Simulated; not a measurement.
# Ca₂Ge: crystal structure

Ca₂Ge in the cubic space group Fm3̄m, with a = 7.206 Å. Cell and atoms were relaxed with PBE.

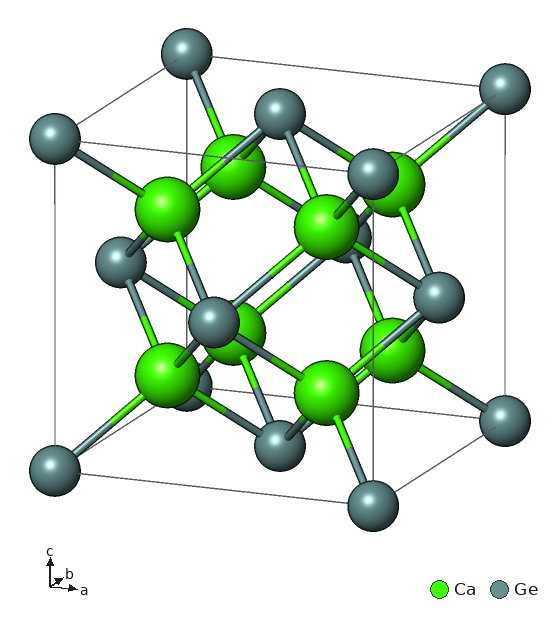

Thin lines mark the conventional cell.

Each Ca has four Ge neighbours, 3.12 Å away, at the corners of a regular tetrahedron. The CaGe₄ tetrahedra share edges and corners with one another. Each Ge is bound to eight Ca. The bonds link all atoms into one three-dimensional net.

With 4 formula units in a cell of 374.1 Å³ the density is 2.71 g/cm³. Whether Ca₂Ge takes this structure at room conditions isn't tested here.

Measured cost: 4.7 s on 1 thread of Intel Xeon Platinum 8375C at 2.90GHz (Ice Lake), shared host (cell relaxation, PBE, Ca2Ge, 3 atoms, k-mesh 7×7×7, cutoff 420 eV).
